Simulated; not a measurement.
# ScS (Fm-3m): phonons up a ladder of methods

Which level is worth its cost for the vibrations of ScS (Fm-3m)?

Method: DFT PBEsol, scalar-relativistic, plane waves, PAW; PAW set soft_1, in the first sound run; inputs show where later runs differ.

The database entry behind the starting cell differs from later determinations by our own check (about 0.5 % short, Sc-poor sample), so it need not match the best structure at ambient conditions.

### 1. Starting point

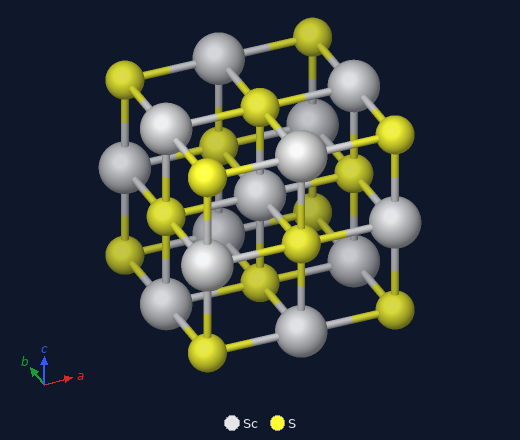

Start, viewed from a free direction; scandium white, sulfur yellow. This picture shows the conventional cell, with its axes. Some periodic images of atoms are drawn too.

### 2. Bringing the structure to rest

The cell and atoms are relaxed, since residual forces and stress would shift the frequencies.

Contents of input.yaml:

```yaml
crystal:
  lattice:
    - [0.0, 2.583, 2.583]
    - [2.583, 0.0, 2.583]
    - [2.583, 2.583, 0.0]
  atoms:
    - { symbol: Sc, position: [0.5, 0.5, 0.5] }
    - { symbol: S, position: [0.0, 0.0, 0.0] }
kpoints:
  mp_grid: { grid: [14, 14, 14] }
hamiltonian:
  xc: pbesol
  pseudopotentials: { kind: paw, paw: { folder: soft_1 }, xc_functional: pbe }
scf:
  occupations: { method: gaussian, width: 0.1 }
output:
  forces: true
  stress: true
  eigenvalues: true
relax:
  adjacent_minimum: "off"
  f_tol: 0.005
  max_steps: 80
  cell: { stress_tol: 0.05 }
```

Started as:

```sh
dft run input.yaml --threads 4 --pin off --max-ram 16384MiB --backend cpu --events-out ev --progress --plain --runs-dir out
```

Numbers of over 12 decimals in the logs are rounded to 6 here.

What it wrote:

```text
Engine: dft, aarch64-unknown-linux-gnu
Pseudopotentials: kind: paw
Pseudopotential: Sc, paw, valence charge 11, recommended cutoff 420 eV (normal), soft_1/Sc.paw
Pseudopotential: S, paw, valence charge 6, recommended cutoff 420 eV (normal), soft_1/S.paw
Functional definition: PBEsol
  exchange = pbesol_x
  correlation = pbesol_c
Crystal: 2 atoms, lattice volume = 34.467 Å³
Basis set: ecut = 420 eV, 645 PW (Γ), exchange–correlation on 50×50×50 points (8 copies of the dense FFT grid, shifted against one another)
Bands: 13, of which v1, the nominal top of the filled ones, is band 9 counted from 1 (8 counted from 0)
Symmetry: 48 space group operations
Space group: Fm-3m (ITA 225), of the structure as read, at distance tolerance 3.3e-5 Å
k-points: 104 of 2744
Non-local potential: Sc, projectors of the file, l = 0: 3, l = 1: 2, l = 2: 3, l = 3: 1
Non-local potential: S, projectors of the file, l = 0: 2, l = 1: 2, l = 2: 1
PAW form: soft (Blöchl's): semilocal exchange-correlation on the pseudo side does not see the compensation charge
PAW frozen core: Sc, regenerated for the run's functional, and the local potential with it (the file was generated under x = pbe(κ = 0.804, μ = 0.219515), c = pbe(β = 0.066725))
PAW frozen core: S, regenerated for the run's functional, and the local potential with it (the file was generated under x = pbe(κ = 0.804, μ = 0.219515), c = pbe(β = 0.066725))
PAW one-centre angular grid: Sc, 590 points (default); XC on 64 Gauss nodes
PAW one-centre angular grid: S, 110 points (default); XC on 64 Gauss nodes
Initial density: superposition of atomic densities (chi_scale 0.1, normalization cell, long waves kept (reshape's long-wave potential 0.00 eV rms))
Initial wavefunctions: pseudopotential atomic-orbital guess
Functional: x = pbesol(κ = 0.804, μ = 0.123457), c = pbesol(β = 0.046)
SCF iter   1: F=—  HF=-3000.383656 eV  |F-HF|=—  |Δ(HF+E_count)|=         —  Δρ=3.08e-2  dr2=3.99e-1  ethr=3.10e-3  ⟨swp⟩=6.0  Hψ=18319  notcnv=0
automatic band count: the SCF goes on with 17 bands, as 13 were too few: the levels above may hold too much charge
preconditioner: auto → none  [metal: Δε(μ)=0.009 eV  Ē_g=11.010 eV  σ=0.100 eV  W_gap=0.05  n_scr=8 (ndim 8)  ℏωp=19.0 eV  f_vac=0.000  D(μ)=1.41/eV (n_scr^D=14)  sad-step TF]
SCF iter   2: F=—  HF=-3000.329144 eV  |F-HF|=—  |Δ(HF+E_count)|=   5.45e-2  Δρ=1.97e-2  dr2=1.84e-1  ethr=2.35e-3  ⟨swp⟩=2.0  Hψ=2981  notcnv=0  defer=145
SCF iter   3: F=—  HF=-3000.282933 eV  |F-HF|=—  |Δ(HF+E_count)|=   4.62e-2  Δρ=3.06e-3  dr2=4.08e-3  ethr=1.08e-3  ⟨swp⟩=2.6  Hψ=2434  notcnv=0  defer=296
SCF iter   4: F=—  HF=-3000.281468 eV  |F-HF|=—  |Δ(HF+E_count)|=   1.46e-3  Δρ=5.52e-4  dr2=1.15e-4  ethr=2.40e-5  ⟨swp⟩=2.6  Hψ=2973  notcnv=0  defer=307
SCF iter   5: F=—  HF=-3000.281439 eV  |F-HF|=—  |Δ(HF+E_count)|=   2.96e-5  Δρ=1.08e-4  dr2=3.64e-6  ethr=6.78e-7  ⟨swp⟩=2.2  Hψ=1879  notcnv=0  defer=307
SCF iter   6: F=—  HF=-3000.281433 eV  |F-HF|=—  |Δ(HF+E_count)|=   5.91e-6  Δρ=5.83e-6  dr2=8.21e-9  ethr=5.88e-10  ⟨swp⟩=8.7  Hψ=9637  notcnv=0
SCF iter   7: F=-3000.281433 eV  HF=-3000.281433 eV  |F-HF|=9.09e-11  |Δ(HF+E_count)|=   4.15e-9  Δρ=5.43e-7  dr2=1.26e-10  ethr=4.83e-11  ⟨swp⟩=1.9  Hψ=4726  notcnv=0
SCF 1 converged in 7 iterations: F = -3000.281433 eV  dr2 = 1.26e-10
  greatest PAW one-centre occupation: 0.998 electrons in one spin orbital (limit 2), on the Sc atom at site 0 (counted from 0), in its partial waves of l = 0
relax step   1: F+E_penalty+E_count = -3000.28143263 eV  Δ(F+E_penalty+E_count) = +0.000e0 eV  max|allowed force component| = 2.291e-29 eV/Å  Δτ_max = 0.0000 Å  P = -1.170 GPa  Ω = 34.467 Å³  (7 SCF iters, dr2 threshold 1.00e-7 eV, accepted)
Crystal: 2 atoms, lattice volume = 34.060 Å³
Bands: 17, of which v1, the nominal top of the filled ones, is band 9 counted from 1 (8 counted from 0)
Initial density: handed on by an earlier stage of this run
Initial wavefunctions: those handed on with the density
iter 1 solved again at ethr=1.71e-7 eV; its pass at ethr=3.10e-3 eV (dr2=2.90e-5 eV) is discarded
SCF iter   1: F=—  HF=-3000.282857 eV  |F-HF|=—  |Δ(HF+E_count)|=         —  Δρ=2.66e-4  dr2=3.09e-5  ethr=1.71e-7  ⟨swp⟩=2.0  Hψ=10640  notcnv=0
preconditioner: auto → none  [metal: Δε(μ)=0.013 eV  Ē_g=11.423 eV  σ=0.100 eV  W_gap=0.07  n_scr=8 (ndim 8)  ℏωp=19.1 eV  f_vac=0.000  D(μ)=1.36/eV (n_scr^D=14)]
SCF iter   2: F=—  HF=-3000.282844 eV  |F-HF|=—  |Δ(HF+E_count)|=   1.32e-5  Δρ=1.35e-4  dr2=7.21e-6  ethr=1.71e-7  ⟨swp⟩=1.1  Hψ=1781  notcnv=0
iter 3 did not close the SCF: its close was put off for the readings that it lacked (scf_convergence_deferred on its scf_iter line)
SCF iter   3: F=-3000.282841 eV  HF=-3000.282841 eV  |F-HF|=1.42e-8  |Δ(HF+E_count)|=   2.33e-6  Δρ=8.95e-6  dr2=2.88e-8  ethr=4.24e-8  ⟨swp⟩=1.5  Hψ=1912  notcnv=0
iter 4 did not close the SCF: its close was put off for the readings that it lacked (scf_convergence_deferred on its scf_iter line)
SCF iter   4: F=-3000.282841 eV  HF=-3000.282841 eV  |F-HF|=2.31e-10  |Δ(HF+E_count)|=   3.72e-9  Δρ=2.26e-6  dr2=6.17e-10  ethr=1.69e-10  ⟨swp⟩=2.6  Hψ=2789  notcnv=0
iter 5 did not close the SCF: its close was put off for the readings that it lacked (scf_convergence_deferred on its scf_iter line)
SCF iter   5: F=-3000.282841 eV  HF=-3000.282841 eV  |F-HF|=5.91e-12  |Δ(HF+E_count)|=  2.47e-10  Δρ=1.58e-7  dr2=1.02e-11  ethr=3.63e-12  ⟨swp⟩=1.9  Hψ=2145  notcnv=0
SCF iter   6: F=-3000.282841 eV  HF=-3000.282841 eV  |F-HF|=9.09e-13  |Δ(HF+E_count)|=  2.73e-12  Δρ=3.45e-8  dr2=2.25e-13  ethr=1.00e-12  ⟨swp⟩=1.1  Hψ=3963  notcnv=0
SCF 2 converged in 6 iterations: F = -3000.282841 eV  dr2 = 2.25e-13
relax step   2: F+E_penalty+E_count = -3000.28284141 eV  Δ(F+E_penalty+E_count) = -1.409e-3 eV  max|allowed force component| = 9.828e-30 eV/Å  Δτ_max = 0.0000 Å  P = +0.113 GPa  Ω = 34.060 Å³  energy of the carried Pulay correction = +4.822e-5 eV  (6 SCF iters, dr2 threshold 2.00e-7 eV, accepted)
Crystal: 2 atoms, lattice volume = 34.095 Å³
iter 1 solved again at ethr=1.40e-9 eV; its pass at ethr=3.10e-3 eV (dr2=2.38e-7 eV) is discarded
SCF iter   1: F=—  HF=-3000.282854 eV  |F-HF|=—  |Δ(HF+E_count)|=         —  Δρ=2.33e-5  dr2=2.35e-7  ethr=1.40e-9  ⟨swp⟩=2.0  Hψ=10097  notcnv=0
preconditioner: auto → none  [metal: Δε(μ)=0.012 eV  Ē_g=11.418 eV  σ=0.100 eV  W_gap=0.07  n_scr=8 (ndim 8)  ℏωp=19.1 eV  f_vac=0.000  D(μ)=1.36/eV (n_scr^D=14)]
SCF iter   2: F=—  HF=-3000.282849 eV  |F-HF|=—  |Δ(HF+E_count)|=   4.14e-6  Δρ=1.18e-5  dr2=5.45e-8  ethr=1.38e-9  ⟨swp⟩=1.1  Hψ=1779  notcnv=0
iter 3 did not close the SCF: its close was put off for the readings that it lacked (scf_convergence_deferred on its scf_iter line)
SCF iter   3: F=-3000.282849 eV  HF=-3000.282849 eV  |F-HF|=1.28e-10  |Δ(HF+E_count)|=   1.75e-8  Δρ=8.15e-7  dr2=2.46e-10  ethr=3.21e-10  ⟨swp⟩=1.5  Hψ=1927  notcnv=0
iter 4 did not close the SCF: its close was put off for the readings that it lacked (scf_convergence_deferred on its scf_iter line)
SCF iter   4: F=-3000.282849 eV  HF=-3000.282849 eV  |F-HF|=1.82e-12  |Δ(HF+E_count)|=  1.50e-11  Δρ=1.95e-7  dr2=4.58e-12  ethr=1.45e-12  ⟨swp⟩=2.7  Hψ=2766  notcnv=0
iter 5 did not close the SCF: its close was put off for the readings that it lacked (scf_convergence_deferred on its scf_iter line)
SCF iter   5: F=-3000.282849 eV  HF=-3000.282849 eV  |F-HF|=4.55e-13  |Δ(HF+E_count)|=  1.82e-12  Δρ=1.17e-8  dr2=5.42e-14  ethr=1.00e-12  ⟨swp⟩=1.0  Hψ=1768  notcnv=0
iter 6 did not close the SCF: its close was put off for the readings that it lacked (scf_convergence_deferred on its scf_iter line)
SCF iter   6: F=-3000.282849 eV  HF=-3000.282849 eV  |F-HF|=9.09e-13  |Δ(HF+E_count)|=  4.55e-13  Δρ=2.77e-9  dr2=1.45e-15  ethr=1.00e-12  ⟨swp⟩=1.0  Hψ=1768  notcnv=0
SCF iter   7: F=-3000.282849 eV  HF=-3000.282849 eV  |F-HF|=4.55e-13  |Δ(HF+E_count)|=  9.09e-13  Δρ=6.12e-10  dr2=1.24e-16  ethr=1.00e-12  ⟨swp⟩=1.3  Hψ=3994  notcnv=0
SCF 3 converged in 7 iterations: F = -3000.282849 eV  dr2 = 1.24e-16
relax step   3: F+E_penalty+E_count = -3000.28284938 eV  Δ(F+E_penalty+E_count) = -7.966e-6 eV  max|allowed force component| = 8.480e-30 eV/Å  Δτ_max = 0.0000 Å  P = -0.002 GPa  Ω = 34.095 Å³  energy of the carried Pulay correction = +4.402e-5 eV  (7 SCF iters, dr2 threshold 3.17e-8 eV, accepted)
Initial wavefunctions: pseudopotential atomic-orbital guess (no wavefunctions were taken with the density)
iter 1 solved again at ethr=1.64e-6 eV; its pass at ethr=3.10e-3 eV (dr2=2.78e-4 eV) is discarded
SCF iter   1: F=—  HF=-3000.282810 eV  |F-HF|=—  |Δ(HF+E_count)|=         —  Δρ=7.46e-6  dr2=4.86e-9  ethr=1.64e-6  ⟨swp⟩=2.8  Hψ=14029  notcnv=0
eigensolver tolerance schedule: the retry pair's looser diagonalisation over-reported the residual by 57265.47 of it (diagonalisation noise at an unbounded share of the residual, at the tolerance the schedule requests for it); recorded, not acted on — ethr = c·dr2/N_el stays at c = 1.0e-1
SCF iter   2: F=—  HF=-3000.282806 eV  |F-HF|=—  |Δ(HF+E_count)|=   4.13e-6  Δρ=3.66e-6  dr2=9.00e-10  ethr=2.86e-11  ⟨swp⟩=3.8  Hψ=3464  notcnv=0
SCF iter   3: F=—  HF=-3000.282806 eV  |F-HF|=—  |Δ(HF+E_count)|=   1.32e-9  Δρ=1.79e-6  dr2=1.55e-10  ethr=5.29e-12  ⟨swp⟩=2.2  Hψ=2251  notcnv=0
iter 4 did not close the SCF: its close was put off for the readings that it lacked (scf_convergence_deferred on its scf_iter line)
SCF iter   4: F=-3000.282806 eV  HF=-3000.282806 eV  |F-HF|=2.73e-12  |Δ(HF+E_count)|=  4.64e-10  Δρ=1.10e-7  dr2=5.20e-12  ethr=1.00e-12  ⟨swp⟩=2.0  Hψ=2196  notcnv=0
iter 5 did not close the SCF: its close was put off for the readings that it lacked (scf_convergence_deferred on its scf_iter line)
SCF iter   5: F=-3000.282806 eV  HF=-3000.282806 eV  |F-HF|=9.09e-13  |Δ(HF+E_count)|=  9.09e-13  Δρ=4.98e-8  dr2=1.18e-12  ethr=1.00e-12  ⟨swp⟩=1.0  Hψ=1768  notcnv=0
iter 6 did not close the SCF: its close was put off for the readings that it lacked (scf_convergence_deferred on its scf_iter line)
SCF iter   6: F=-3000.282806 eV  HF=-3000.282806 eV  |F-HF|=9.09e-13  |Δ(HF+E_count)|=  9.09e-13  Δρ=2.17e-8  dr2=2.20e-13  ethr=1.00e-12  ⟨swp⟩=1.0  Hψ=1768  notcnv=0
iter 7 did not close the SCF: its close was put off for the readings that it lacked (scf_convergence_deferred on its scf_iter line)
SCF iter   7: F=-3000.282806 eV  HF=-3000.282806 eV  |F-HF|=4.55e-13  |Δ(HF+E_count)|=  4.55e-13  Δρ=1.23e-9  dr2=5.35e-16  ethr=1.00e-12  ⟨swp⟩=1.0  Hψ=1768  notcnv=0
SCF iter   8: F=-3000.282806 eV  HF=-3000.282806 eV  |F-HF|=4.55e-13  |Δ(HF+E_count)|=  9.09e-13  Δρ=7.48e-10  dr2=2.10e-16  ethr=1.00e-12  ⟨swp⟩=3.0  Hψ=4666  notcnv=0
SCF 4 converged in 8 iterations: F = -3000.282806 eV  dr2 = 2.10e-16
relax step   4: F+E_penalty+E_count = -3000.28280600 eV  Δ(F+E_penalty+E_count) = +4.338e-5 eV  max|allowed force component| = 4.815e-30 eV/Å  Δτ_max = 0.0000 Å  P = -0.002 GPa  Ω = 34.095 Å³  stress off target by 2.36e-3 GPa  SCF on the basis re-selected at this cell (its energy is not comparable with the rows above)  (8 SCF iters)
basis re-selected at this cell: Δ(F+E_penalty+E_count) = +4.338e-5 eV, ΔP = -0.000 GPa vs the last step (what re-selecting the basis moved, of the pressure what is left beyond the Pulay correction that the steps carried, after the strain that the cell walked since its last selection, with what the two solves' SCF thresholds leave and, on support functions, any second-order correction that the steps lacked; it is no m [...]
SCF converged after 8 iterations
Free energy (F): -3000.282806 eV
Harris-Foulkes:  -3000.282806 eV  (|F-HF|=4.55e-13)
Internal energy: -3000.275988 eV  (E = F + TS)
E sigma→0 (E₀):  -3000.279397 eV
Entropy (-TS):   -0.006818 eV (-3.409 meV/atom)
Fermi energy:    12.426203 eV
--- Per-component energies (eV) ---
  E_band       = -123.373456
  E_kinetic    = 318.814849
  E_local      = -860.751105  (includes V_loc(G=0)·N_el)
  E_nonlocal   = 177.258891
  E_hartree    = 307.532925
  E_xc         = -176.032445
  E_vxc        = -191.584451  (∫ρ·V_xc dr)
  E_paw        = -1559.242351  (= ΣΔE_a)
  E_vpaw       = -182.177528  (= ΣTr[D̂ρ^β])
  E_aug_tail   = 0.000037  (compensation charges beyond the density's cutoff)
  E_ewald      = -1208.047764
  E_core_change = 0.190975  (= ΣΔE_core)
  E_smearing   = -0.006818  (= −TS)
  E_closure    = 0.000000  (closes the sum)
  Σ components = -3000.282806   (vs F -3000.282806, Δ=0.00e0)
--- Forces (eV/Å), atoms counted from 1 ---
  atom   1  Sc     0.00000000    -0.00000000    -0.00000000
  atom   2  S     -0.00000000     0.00000000     0.00000000
  max |Σ_I F_I| component: 9.30e-30 eV/Å
--- Stress (GPa, compression-positive) ---
       -0.002363      -0.000000      -0.000000
       -0.000000      -0.002363       0.000000
       -0.000000      -0.000000      -0.002363
  P = ⅓ Tr σ = -0.0024 GPa (-0.024 kbar)
--- Band table (eV; the first three rows and the last of 104) ---
  k-point 0: bands = [... 5 lower, 9.4832, 9.4832, 9.4832, 12.0747, 12.0747, 12.0747, 12.6010, 12.6010, ... 4 higher]
  k-point 1: bands = [... 5 lower, 9.0931, 9.2848, 9.2848, 12.1758, 12.1758, 12.1995, 12.8555, 12.8555, ... 4 higher]
  k-point 2: bands = [... 5 lower, 8.2258, 8.8480, 8.8480, 12.4099, 12.4166, 12.4166, 13.5124, 13.5124, ... 4 higher]
  k-point 103: bands = [... 5 lower, 6.4429, 6.8202, 7.0276, 12.7021, 13.7060, 14.3537, 14.8136, 14.8895, ... 4 higher]
--- Relaxed structure (3 steps of the walk, 3 accepted, 1 SCFs on fresh bases) ---
  F+E_penalty+E_count = -3000.28280600 eV   max|allowed force component| = 4.815e-30 eV/Å   (the final SCF, on the basis selected at the relaxed cell)
  cell:  # Å, volume = 34.0952 Å³
    - [0, 2.573680, 2.573680]
    - [2.573680, 0, 2.573680]
    - [2.573680, 2.573680, 0]
  atoms:
    - { symbol: Sc, position: [0.5, 0.5, 0.5] }
    - { symbol: S, position: [0, 0, 0] }
```

Run time: 3.4 s. Hardware: 4 threads of Arm Neoverse V2, shared host; peak memory 0.37 GiB.

This run has no spin polarisation although its electron count is odd.

Step by step:

```csv
step,energy less that of the first step (eV),largest force component (eV/Å),pressure (GPa),volume (Å³)
1,0.0000,0.0000,-1.17,34.47
2,-0.0014,0.0000,0.11,34.06
3,-0.0014,0.0000,0.00,34.10
4*,-0.0014,0.0000,0.00,34.10
```

Relaxation steps marked * repeat the geometry before them on a plane-wave basis chosen anew for their cell, so energy and pressure can jump there.

The run keeps the 48 symmetry operations that it works with, so distortions that break them were not tested.

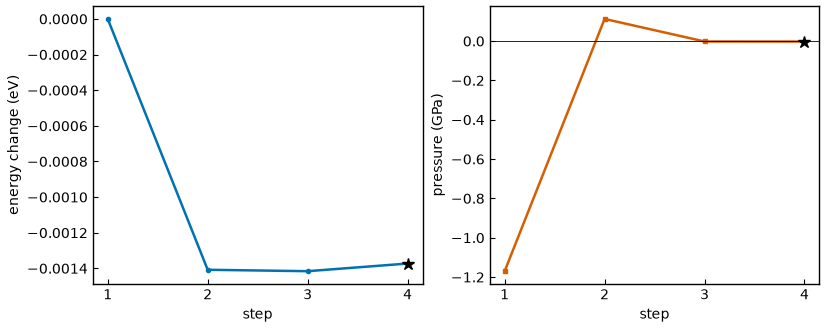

Energy and pressure along the relaxation. Stars mark steps on a basis chosen anew.

```csv
"conventional cell, symmetrised",before,after,change
a (Å),5.166,5.147,-0.4 %
b (Å),5.166,5.147,-0.4 %
c (Å),5.166,5.147,-0.4 %
volume (Å³/atom),17.23,17.05,-1.1 %
```

Final coordinates:

```xyz
2
Lattice="0.0000 2.5737 2.5737 2.5737 0.0000 2.5737 2.5737 2.5737 0.0000" Properties=species:S:1:pos:R:3 pbc="T T T"
Sc    2.5737    2.5737    2.5737
S     0.0000    0.0000    0.0000
```

This step gave:

* pressure: -0.002363 GPa
* volume per atom: 17.05 Å³
* gap on the k-mesh: 0 eV

In this step the volume went from 17.23 to 17.05 Å³/atom.

### 3. Relaxing to small forces for the phonons

Phonons need a cell at rest on their own settings, so the relaxation is repeated with tight tolerances on forces and stress, using the mesh and the filling of the phonon run that follows.

input.yaml, the sections that differ from step 2:

```yaml
crystal:
  lattice:
    - [0.0, 2.5736801617, 2.5736801617]
    - [2.5736801617, 0.0, 2.5736801617]
    - [2.5736801617, 2.5736801617, 0.0]
  atoms:
    - { symbol: Sc, position: [0.5, 0.5, 0.5] }
    - { symbol: S, position: [0.0, 0.0, 0.0] }
kpoints:
  mp_grid: { grid: [16, 16, 16] }
scf:
  occupations: { method: methfessel_paxton, width: 0.2 }
relax:
  adjacent_minimum: "off"
  f_tol: 0.001
  max_steps: 60
  cell: { stress_tol: 0.01 }
# hamiltonian, output: as in step 2
```

What it wrote:

```text
[...]
Crystal: 2 atoms, lattice volume = 34.095 Å³
Basis set: ecut = 420 eV, 645 PW (Γ), exchange–correlation on 50×50×50 points (8 copies of the dense FFT grid, shifted against one another)
Bands: 13, of which v1, the nominal top of the filled ones, is band 9 counted from 1 (8 counted from 0)
Symmetry: 48 space group operations
[...]
k-points: 145 of 4096
[...]
k-point 144: bands = [... 5 lower, 6.6215, 6.6215, 6.9816, 13.2387, 13.2387, 14.4048, 14.8218, 14.8649, ... 4 higher]
--- Relaxed structure (2 steps of the walk, 2 accepted, 1 SCFs on fresh bases) ---
[...]
cell:  # Å, volume = 34.0784 Å³
    - [0, 2.573257, 2.573257]
    - [2.573257, 0, 2.573257]
    - [2.573257, 2.573257, 0]
  atoms:
    - { symbol: Sc, position: [0.5, 0.5, 0.5] }
    - { symbol: S, position: [0, 0, 0] }
[key lines of the parts left out:]
SCF converged after 5 iterations
Free energy (F): -3000.282621 eV
Fermi energy:    12.437049 eV
P = ⅓ Tr σ = 0.0037 GPa (0.037 kbar)
```

Wall time 3.3 s (4 threads); peak memory 0.39 GiB.

Little changed from the start: no atom moved by 0.005 Å and no cell edge by 0.1 %.

This step gave:

```yaml
pressure: 0.003700 GPa
volume_per_atom: 17.04 Å³
```

The forces vanish by symmetry and the pressure is 0.004 GPa, within the tolerances set. The cell now holds 17.04 Å³/atom.

[end of part 1 of 2]

[Logs are printed without paths, hosts, clocks, repeated set-up lines and the standing remarks that a program may print on its own settings, such as how far it seeks lower states.]

[Hosts, paths, dates, database ids (printed as entryN), source tags and the programs' standing remarks are cut or masked in the printed files.]
